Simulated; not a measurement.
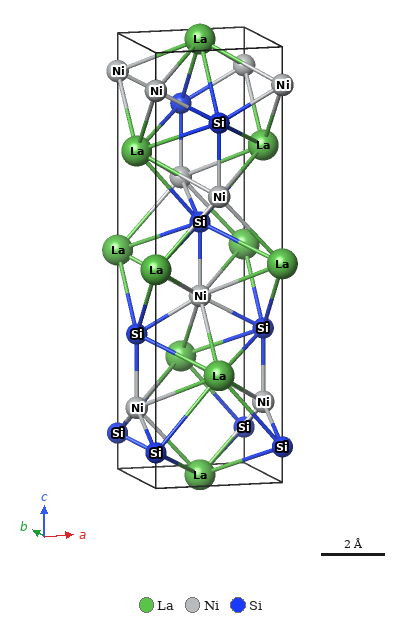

Figure 1. The structure (ball-and-stick view of the cell 2 times as large as that of the calculation, set on its symmetry axes, seen slightly off an axis). An atom can appear more than once, as a periodic image. Near neighbours in the periodic cell (some may lie outside the picture): La has 6 Ni at 3.08 to 3.22 Å and 6 Si at 3.17 to 3.18 Å; Ni has 6 La at 3.08 to 3.22 Å and 3 Si at 2.37 to 2.39 Å; Si has 6 La at 3.17 to 3.18 Å and 3 Ni at 2.37 to 2.39 Å.

# Run report: LaNiSi, single-point calculation

The run: single-point calculation of LaNiSi (I4₁md, 6 atoms in the cell). Method and program: DFT PBEsol, scalar-relativistic, plane waves, PAW, spin-polarised.

The structure derives from a Materials Project entry.

## The input
```yaml
crystal:
  lattice:
    - [-2.09953553, 2.09953553, 7.0091793]
    - [2.09953553, -2.09953553, 7.0091793]
    - [2.09953553, 2.09953553, -7.0091793]
  atoms:
    - { symbol: La, position: [0.50182584, 0.50182584, 0.0] }
    - { symbol: La, position: [0.25182584, 0.75182584, 0.5] }
    - { symbol: Ni, position: [0.66263972, 0.16263972, 0.5], spin: 0.8 }
    - { symbol: Ni, position: [0.91263972, 0.91263972, 0.0], spin: 0.8 }
    - { symbol: Si, position: [0.08181063, 0.08181063, 0.0] }
    - { symbol: Si, position: [0.83181063, 0.33181063, 0.5] }
basis:
  ecutwfc: 420
kpoints:
  mp_grid: { grid: [6, 6, 6] }
hamiltonian:
  xc: pbesol
scf:
  occupations: { method: gaussian, width: 0.1 }
  lower_state_search: "off"
output:
  forces: true
  stress: true
  eigenvalues: true
  populations: true
magnetization:
  spin_polarized: true
```

Machine: 8 threads of Intel Xeon (Granite Rapids), 32 GiB of memory available, shared host.

Launch command:
```bash
dft run input.yaml --threads 8 --pin off --max-ram 14336MiB --backend cpu --events-out ev --progress --plain --runs-dir out
```

## The program's output
```
basis.fft_grid_basis auto: the FFT boxes are laid along the combinations [[1, 0, 1], [0, 1, 1], [0, 0, 1]] of the cell's own vectors, 4.199, 4.199 and 7.612 Å long. The dense box has 30×30×54 points. Along the cell's own vectors, as sized, it would have 54×54×54, 3.24 times as many. Of the 8 symmetry operations that the crystal satisfies within crystal.symmetry.tolerance (time reversal apart; of a slab, those that keep its plane) the dense box along the cell's own vectors carries 8, and the one as laid loses 6 of those. basis.fft_grid_basis: typed keeps the cell's own vectors: state it where this run's energies or levels are differenced outside the engine with another run's, or held beside a run that keeps those vectors.
La: projections on atomic orbitals take those of the free atom [Kr 4d10] 4f0 5s2 5p6 5d1 6s2, of charge +0.00 (hamiltonian.pseudopotentials.projection_atoms); the dataset's partial waves leave at most 1.9e-5 of an orbital's norm unspanned inside its sphere
Engine: dft, x86_64-unknown-linux-gnu
Pseudopotentials: kind: paw
Pseudopotential: La, paw, valence charge 11, recommended cutoff 420 eV (normal), La.paw
Pseudopotential: Ni, paw, valence charge 18, recommended cutoff 420 eV (normal), Ni.paw
Pseudopotential: Si, paw, valence charge 4, recommended cutoff 420 eV (normal), Si.paw
Functional definition: PBEsol
  exchange = pbesol_x
  correlation = pbesol_c
Crystal: 6 atoms, lattice volume = 123.587 Å³
Basis set: ecut = 420 eV, 2411 PW (Γ), FFT grids on a1+a3, a2+a3, a3, exchange–correlation on 60×60×108 points (8 copies of the dense FFT grid, shifted against one another)
Bands: 41, of which v1, the nominal top of the filled ones, is band 33 counted from 1 (32 counted from 0)
Symmetry: 8 space group operations
Space group: I41md (ITA 109), of the structure as read, at distance tolerance 5.0e-5 Å
Magnetic group: BNS 109.239 (UNI 899), of the structure as read, at distance tolerance 5.0e-5 Å
k-points: 30 of 216 (time reversal used)
Non-local potential: La, projectors of the file, l = 0: 3, l = 1: 2, l = 2: 2, l = 3: 3
Non-local potential: Ni, projectors of the file, l = 0: 3, l = 1: 2, l = 2: 3, l = 3: 1
Non-local potential: Si, projectors of the file, l = 0: 2, l = 1: 2, l = 2: 2
PAW form: soft (Blöchl's): semilocal exchange-correlation on the pseudo side does not see the compensation charge
PAW frozen core: La, regenerated for the run's functional, and the local potential with it (the file was generated under x = pbe(κ = 0.804, μ = 0.2195149727645171), c = pbe(β = 0.06672455060314922))
PAW frozen core: Ni, regenerated for the run's functional, and the local potential with it (the file was generated under x = pbe(κ = 0.804, μ = 0.2195149727645171), c = pbe(β = 0.06672455060314922))
PAW frozen core: Si, regenerated for the run's functional, and the local potential with it (the file was generated under x = pbe(κ = 0.804, μ = 0.2195149727645171), c = pbe(β = 0.06672455060314922))
PAW one-centre angular grid: La, 590 points (default); XC on 64 Gauss nodes
PAW one-centre angular grid: Ni, 590 points (default); XC on 64 Gauss nodes
PAW one-centre angular grid: Si, 110 points (default); XC on 64 Gauss nodes
Initial density: superposition of atomic densities (chi_scale 0.1, normalization cell, long waves kept (reshape's long-wave potential 0.00 eV rms))
Starting moments: Σ|m| = 1.6 μB on 2 of 6 sites
Initial wavefunctions: pseudopotential atomic-orbital guess
Functional: x = pbesol(κ = 0.804, μ = 0.12345679012345678), c = pbesol(β = 0.046)
SCF iter   1: F=—  HF=-25181.007375 eV  |F-HF|=—  |Δ(HF+E_count)|=         —  Δρ=8.33e-2 (↑8.33e-2 ↓6.04e-2)  dr2=1.79e1  dr2_m=1.69e-1  M=1.135 μB ∫|m|=1.293 μB  β_m=0.30  ethr=3.10e-3  ⟨swp⟩=6.2  Hψ=9854  notcnv=0
preconditioner: auto → Kerker (q_TF=auto, 2.457 Å⁻¹)  [metal: Δε(μ)=0.011 eV  Ē_g=7.655 eV  σ=0.100 eV  W_gap=0.06  n_scr=32 (ndim 8)  ℏωp=22.7 eV  f_vac=0.000  D(μ)=7.64/eV (n_scr^D=62)]
spin=Collinear: Kerker preconditioning applied to the charge; magnetization (m = ρ↑ − ρ↓) channel mixes plain (no charge-response kernel on spin).
SCF iter   2: F=—  HF=-25181.441682 eV  |F-HF|=—  |Δ(HF+E_count)|=   4.34e-1  Δρ=1.01e-1 (↑3.62e-2 ↓1.01e-1)  dr2=1.79e1  dr2_m=1.27e0  M=0.275 μB ∫|m|=0.384 μB  β_m=0.30  ethr=3.10e-3  ⟨swp⟩=4.0  Hψ=6753  notcnv=0  defer=120
SCF iter   3: F=—  HF=-25179.808692 eV  |F-HF|=—  |Δ(HF+E_count)|=    1.63e0  Δρ=3.42e-2 (↑1.23e-2 ↓3.42e-2)  dr2=1.31e0  dr2_m=5.01e-1  M=0.296 μB ∫|m|=0.463 μB  β_m=0.30  ethr=3.10e-3  ⟨swp⟩=3.6  Hψ=5496  notcnv=0  defer=139
SCF iter   4: F=—  HF=-25180.317072 eV  |F-HF|=—  |Δ(HF+E_count)|=   5.08e-1  Δρ=5.63e-2 (↑5.63e-2 ↓3.55e-2)  dr2=7.95e0  dr2_m=1.30e-1  M=0.430 μB ∫|m|=0.625 μB  β_m=0.30  ethr=1.99e-3  ⟨swp⟩=5.4  Hψ=5960  notcnv=0  defer=136
SCF iter   5: F=—  HF=-25179.798253 eV  |F-HF|=—  |Δ(HF+E_count)|=   5.19e-1  Δρ=1.92e-2 (↑9.02e-3 ↓1.92e-2)  dr2=1.42e-1  dr2_m=2.22e-1  M=0.237 μB ∫|m|=0.391 μB  β_m=0.30  ethr=1.99e-3  ⟨swp⟩=4.7  Hψ=4655  notcnv=0  defer=135
SCF iter   6: F=—  HF=-25179.790810 eV  |F-HF|=—  |Δ(HF+E_count)|=   7.44e-3  Δρ=1.15e-2 (↑1.07e-2 ↓1.15e-2)  dr2=4.01e-3  dr2_m=1.39e-1  M=0.206 μB ∫|m|=0.346 μB  β_m=0.30  ethr=2.15e-4  ⟨swp⟩=2.5  Hψ=4106  notcnv=0  defer=129
SCF iter   7: F=—  HF=-25179.807642 eV  |F-HF|=—  |Δ(HF+E_count)|=   1.68e-2  Δρ=1.24e-2 (↑1.24e-2 ↓5.36e-3)  dr2=5.46e-2  dr2_m=8.85e-2  M=0.178 μB ∫|m|=0.308 μB  β_m=0.30  ethr=6.07e-6  ⟨swp⟩=2.0  Hψ=4662  notcnv=0  defer=129
SCF iter   8: F=—  HF=-25179.810623 eV  |F-HF|=—  |Δ(HF+E_count)|=   2.98e-3  Δρ=9.11e-3 (↑9.11e-3 ↓5.76e-3)  dr2=1.29e-2  dr2_m=6.26e-2  M=0.148 μB ∫|m|=0.262 μB  β_m=0.30  ethr=6.07e-6  ⟨swp⟩=1.6  Hψ=2968  notcnv=0  defer=129
Mixer restart at iter 8: flushing history
spin-set hold released at iteration 8 (site moments contracting): the magnetisation degrees of freedom join the quasi-Newton model from the next iteration; the mixer history was flushed
SCF iter   9: F=—  HF=-25179.814021 eV  |F-HF|=—  |Δ(HF+E_count)|=   3.40e-3  Δρ=7.43e-3 (↑5.15e-3 ↓7.43e-3)  dr2=4.10e-3  dr2_m=4.48e-2  M=0.122 μB ∫|m|=0.221 μB  β_m=0.65  ethr=6.07e-6  ⟨swp⟩=2.1  Hψ=3375  notcnv=0  defer=129
SCF iter  10: F=—  HF=-25179.825024 eV  |F-HF|=—  |Δ(HF+E_count)|=   1.10e-2  Δρ=8.56e-3 (↑8.56e-3 ↓1.05e-3)  dr2=8.37e-2  dr2_m=1.67e-2  M=0.083 μB ∫|m|=0.158 μB  β_m=0.82  ethr=6.07e-6  ⟨swp⟩=2.2  Hψ=4692  notcnv=0  defer=129
SCF iter  11: F=—  HF=-25179.823484 eV  |F-HF|=—  |Δ(HF+E_count)|=   1.54e-3  Δρ=2.39e-3 (↑2.11e-3 ↓2.39e-3)  dr2=1.91e-2  dr2_m=4.04e-5  M=0.008 μB ∫|m|=0.024 μB  β_m=0.78  ethr=6.07e-6  ⟨swp⟩=2.5  Hψ=5224  notcnv=0  defer=130
SCF iter  12: F=—  HF=-25179.822063 eV  |F-HF|=—  |Δ(HF+E_count)|=   1.42e-3  Δρ=5.23e-4 (↑2.46e-4 ↓5.23e-4)  dr2=5.61e-4  dr2_m=2.60e-5  M=0.006 μB ∫|m|=0.015 μB  β_m=0.70  ethr=6.07e-6  ⟨swp⟩=2.0  Hψ=3371  notcnv=0  defer=130
SCF iter  13: F=—  HF=-25179.822038 eV  |F-HF|=—  |Δ(HF+E_count)|=   2.43e-5  Δρ=8.54e-5 (↑8.54e-5 ↓3.26e-5)  dr2=6.12e-6  dr2_m=2.88e-6  M=0.003 μB ∫|m|=0.006 μB  β_m=0.85  ethr=8.50e-7  ⟨swp⟩=1.9  Hψ=3214  notcnv=0  defer=130
SCF iter  14: F=—  HF=-25179.822042 eV  |F-HF|=—  |Δ(HF+E_count)|=   4.08e-6  Δρ=1.32e-5 (↑1.32e-5 ↓1.13e-5)  dr2=1.60e-8  dr2_m=1.61e-7  M=0.001 μB ∫|m|=0.002 μB  β_m=0.92  ethr=1.52e-10  ⟨swp⟩=14.1  Hψ=14932  notcnv=0
SCF iter  15: F=—  HF=-25179.822043 eV  |F-HF|=—  |Δ(HF+E_count)|=   5.27e-7  Δρ=9.89e-6 (↑7.62e-6 ↓9.89e-6)  dr2=2.80e-7  dr2_m=8.69e-9  M=0.000 μB ∫|m|=0.000 μB  β_m=0.96  ethr=2.42e-11  ⟨swp⟩=5.5  Hψ=10298  notcnv=0
iter 16 did not close the SCF: its close was put off for a magnetic moment that had not settled (scf_convergence_deferred on its scf_iter line)
SCF iter  16: F=-25179.822043 eV  HF=-25179.822043 eV  |F-HF|=3.31e-9  |Δ(HF+E_count)|=   1.13e-8  Δρ=1.17e-6 (↑1.17e-6 ↓1.17e-6)  dr2=3.82e-9  dr2_m=2.02e-10  M=0.000 μB ∫|m|=0.000 μB  β_m=0.93  ethr=2.42e-11  ⟨swp⟩=2.3  Hψ=8686  notcnv=0
SCF iter  17: F=-25179.822043 eV  HF=-25179.822043 eV  |F-HF|=2.22e-10  |Δ(HF+E_count)|=  2.87e-10  Δρ=3.10e-7 (↑2.72e-7 ↓3.10e-7)  dr2=2.86e-10  dr2_m=1.72e-11  M=0.000 μB ∫|m|=0.000 μB  ethr=5.79e-12  ⟨swp⟩=2.0  Hψ=6330  notcnv=0
WARN: the starting moments were not kept: the SCF closed with an absolute magnetisation of 1.4e-5 μB, where they sum to 1.6 μB in size (2 sites). That is at most 0.1 of that sum. Measured as dr2_m measures the in/out step, that magnetisation stands 7.8e-12 eV from none, at or under the dr2_threshold of 1.0e-7 eV: it is no larger than a step whose dr2_m would equal this threshold. The system may hold no moment; this SCF shows only that its start led to no more than that. To try another start: raise the starting moments (crystal.atoms[].spin, magnetization.per_species, magnetization.initial_magnetization, or on a non-collinear deck that types none of these the spinor_matrix: blocks that start its atoms; where the total moment is fixed, keep their sum and leave initial_magnetization as it is; typed ones take the place of any that the run laid by itself, positive ones on a crystal's lanthanoids without a Hubbard term where scf.initial_density.shell_occupations: [] is typed) or, if the notice of its spin-set hold's release reads "site moments contracting" or "site moments show no strong build", lengthen the hold (scf.mixing.spin_hold: { on: { confirm: 4 } }). Each may lead to a state that holds a moment. A second SCF, from the converged charge density, with the starting moments and any scf.initial_density.shell_occupations laid on it anew, would have followed, and was not run: the deck does not ask for one (magnetization.retry_lost_moments is false, the default). To let it run, set magnetization.retry_lost_moments: true and run the deck again, where that key's refused combinations let it; where memory then withholds it, that run's warning says so.
SCF 1 converged in 17 iterations: F = -25179.822043 eV  dr2 = 2.86e-10
  greatest PAW one-centre occupation: 1.001 electrons in one spin orbital (limit 2), on the Ni atom at site 3 (counted from 0), in its partial waves of l = 1
```

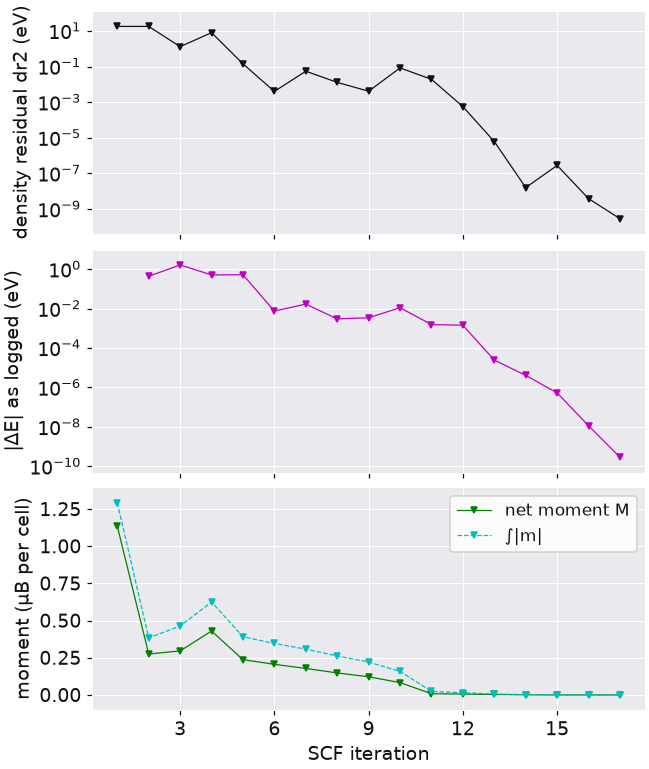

Figure 2. Convergence of the self-consistent field: density residual dr2, size of the energy change and magnetic moment against the SCF iteration. The residual falls unevenly and jumps up by a factor of two or more 4 times on the way down. The net moment goes from 1.1 to 0.0 μB per cell, and ∫|m| falls to zero.

```
SCF converged after 17 iterations
Magnetization: 0.0000 μB (33.0000 up, 33.0000 down)
Absolute magnetization: 0.0000 μB (∫|ρ↑−ρ↓|, with the PAW one-centre terms)
Spin contamination: 0.0000 ħ² per cell (⟨S²⟩ above its minimum at these occupations)
Per-site moments (μB) at R_I (Å): [(1.1515759073749242e-6, 1.2707496320357687), (1.1515759069487076e-6, 1.2707496320357687), (-3.121208137932444e-7, 0.9782431234406843), (-3.1212081409910964e-7, 0.9782431234406843), (9.495695373224523e-7, 0.9782431234406843), (9.495695372146862e-7, 0.9782431234406843)]
Free energy (F): -25179.822043 eV
Harris-Foulkes:  -25179.822043 eV  (|F-HF|=2.22e-10)
Internal energy: -25179.799637 eV  (E = F + TS)
E sigma→0 (E₀):  -25179.810840 eV
Entropy (-TS):   -0.022406 eV (-3.734 meV/atom)
Fermi energy:    11.675405 eV
--- Per-component energies (eV) ---
  E_band       = -806.032126
  E_kinetic    = 1033.329009
  E_local      = -10648.383017  (includes V_loc(G=0)·N_el)
  E_nonlocal   = 1520.977499
  E_hartree    = 4542.360917
  E_xc         = -555.435721
  E_vxc        = -607.260558  (∫ρ·V_xc dr)
  E_paw        = -14848.913085  (= ΣΔE_a)
  E_vpaw       = -1189.420052  (= ΣTr[D̂ρ^β])
  E_aug_tail   = 0.000936  (compensation charges beyond the density's cutoff)
  E_ewald      = -6224.532894
  E_core_change = 0.796718  (= ΣΔE_core)
  E_smearing   = -0.022406  (= −TS)
  E_closure    = -0.000000  (closes the sum)
  Σ components = -25179.822043   (vs F -25179.822043, Δ=0.00e0)
--- Forces (eV/Å), atoms counted from 1 ---
  atom   1  La     0.00000000    -0.00000000     0.04022445
  atom   2  La     0.00000000     0.00000000     0.04022445
  atom   3  Ni     0.00000000     0.00000000    -0.01944040
  atom   4  Ni     0.00000000    -0.00000000    -0.01944040
  atom   5  Si    -0.00000000     0.00000000    -0.02078475
  atom   6  Si    -0.00000000    -0.00000000    -0.02078475
  max |Σ_I F_I| component: 1.42e-6 eV/Å
--- Stress (GPa, compression-positive) ---
       -3.971264      -0.000000      -0.000000
       -0.000000      -3.971264       0.000000
       -0.000000       0.000000      -4.087575
  P = ⅓ Tr σ = -4.0100 GPa (-40.100 kbar)
--- Band table (eV; the first three rows and the last of 60) ---
  k-point 0 ↑: bands = ["-91.0327", "-91.0327", "-51.6307", "-51.6304", "-51.6122", "-51.6122", "-51.4946", "-51.4946", "-20.4636", "-20.4097", "-4.6368", "-4.0953", "-4.0953", "-4.0610", "-4.0610", "-3.9893", "2.9573", "4.7173", "7.3835", "8.6440", "9.1434", "9.1434", "9.4239", "9.5369", "9.7746", "9.7746", "9.8124", "10.0056", "10.1252", "11.3042", "11.3042", "11.8656", "11.8935", "11.8935", "12.2732", "12.2777", "13.7323", "13.7605", "13.8468", "13.8890", "13.8890"]
  k-point 1 ↑: bands = ["-91.0327", "-91.0327", "-51.6306", "-51.6304", "-51.6123", "-51.6123", "-51.4947", "-51.4947", "-20.4498", "-20.4038", "-4.5656", "-4.2048", "-4.1878", "-4.1795", "-4.1361", "-3.9795", "3.4969", "4.7542", "7.7094", "8.7808", "8.8549", "8.9453", "9.3359", "9.4704", "9.7314", "9.7731", "9.9240", "9.9395", "10.1045", "10.6149", "10.6803", "11.1866", "11.7400", "12.3731", "12.9180", "13.1125", "13.1347", "13.4495", "13.6288", "13.9000", "14.0941"]
  k-point 2 ↑: bands = ["-91.0327", "-91.0327", "-51.6306", "-51.6304", "-51.6123", "-51.6123", "-51.4947", "-51.4947", "-20.4205", "-20.3947", "-4.4565", "-4.3731", "-4.3584", "-4.3145", "-4.2271", "-4.0250", "4.2234", "4.6047", "7.5918", "8.5834", "8.9102", "9.1279", "9.3191", "9.5513", "9.7748", "9.9313", "9.9444", "10.1337", "10.2195", "10.2565", "10.3793", "10.7385", "11.3578", "11.4220", "12.2899", "12.5882", "13.7626", "13.8461", "13.9261", "14.1382", "14.1398"]
  k-point 29 ↓: bands = ["-91.0327", "-91.0327", "-51.6305", "-51.6305", "-51.6122", "-51.6122", "-51.4946", "-51.4946", "-20.4368", "-20.4368", "-4.3308", "-4.3308", "-4.1410", "-4.1410", "-4.0137", "-4.0137", "3.7255", "3.7255", "8.2510", "8.2510", "8.9920", "8.9920", "9.5032", "9.5032", "9.9073", "9.9073", "9.9227", "9.9227", "10.5785", "10.5785", "11.3916", "11.3916", "11.8198", "11.8198", "12.0891", "12.0891", "13.8441", "13.8441", "13.9193", "13.9193", "14.1185"]
--- Löwdin populations: 6 sites ---
  site symbol       q [e]    m [muB]
     0     La     10.8709     0.0000
     1     La     10.8709     0.0000
     2     Ni     17.5279    -0.0000
     3     Ni     17.5279    -0.0000
     4     Si      4.4071     0.0000
     5     Si      4.4071     0.0000
  spilling = 0.005881 (of n_electrons = 66.000000)
```

## File populations.tsv
```
# site	symbol	l	j	q_up	q_dn
# orbitals = lowdin
# n_electrons = 66.000000
# spilling = 0.005881
# projection_atom_La: [Kr 4d10] 4f0 5s2 5p6 5d1 6s2
0	La	0_5S	-	0.969581	0.969581
0	La	0_6S	-	0.256949	0.256949
0	La	1_5P	-	2.976895	2.976895
0	La	2_5D	-	1.128920	1.128917
0	La	3_4F	-	0.103126	0.103126
1	La	0_5S	-	0.969581	0.969581
1	La	0_6S	-	0.256949	0.256949
1	La	1_5P	-	2.976895	2.976895
1	La	2_5D	-	1.128920	1.128917
1	La	3_4F	-	0.103126	0.103126
2	Ni	0_3S	-	0.994550	0.994550
2	Ni	0_4S	-	0.323151	0.323151
2	Ni	1_3P	-	2.996804	2.996804
2	Ni	2_3D	-	4.449424	4.449424
3	Ni	0_3S	-	0.994550	0.994550
3	Ni	0_4S	-	0.323151	0.323151
3	Ni	1_3P	-	2.996804	2.996804
3	Ni	2_3D	-	4.449424	4.449424
4	Si	0_3S	-	0.676911	0.676911
4	Si	1_3P	-	1.526660	1.526658
5	Si	0_3S	-	0.676911	0.676911
5	Si	1_3P	-	1.526660	1.526658
```

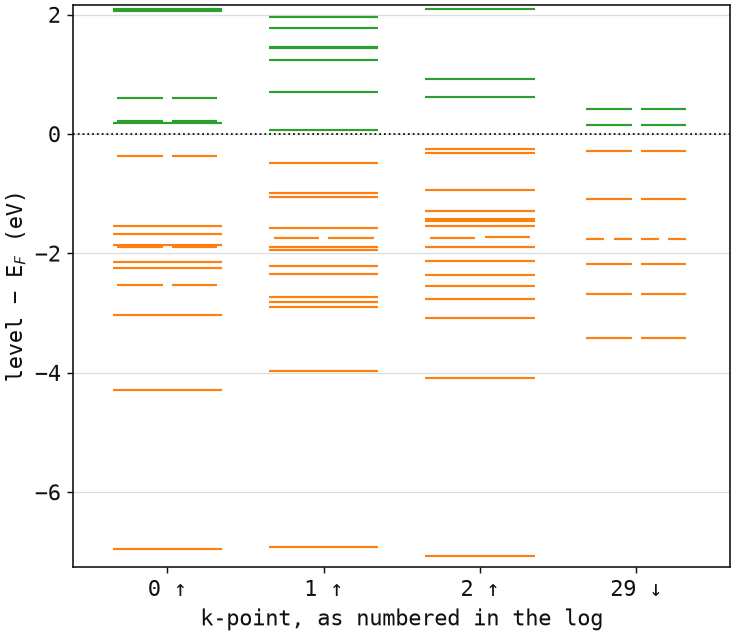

Figure 3. Kohn–Sham levels near the Fermi level (dotted) at the few k-points that the log prints; levels within 0.02 eV of each other stand side by side. The system is metallic on the full mesh.

## Summary

| quantity | value |
| --- | --- |
| outcome | converged |
| space group (tolerance 0.01 Å) | I4₁md (109) |
| electrons treated | 66 |
| free energy | −25179.8220 eV |
| Fermi energy | 11.675 eV |
| gap on the k-point mesh | none (metallic) |
| net moment of the cell | 0.00 μB |
| integrated absolute moment | 0.00 μB |
| pressure | −4.01 GPa |
| largest force (length of the vector) | 0.040 eV/Å |
| wall time | 6.5 s (CPU time 45 s) |
| peak memory | 0.73 GiB |

The electronic state found may not be the lowest one. The program warns: some starting moments were not kept.
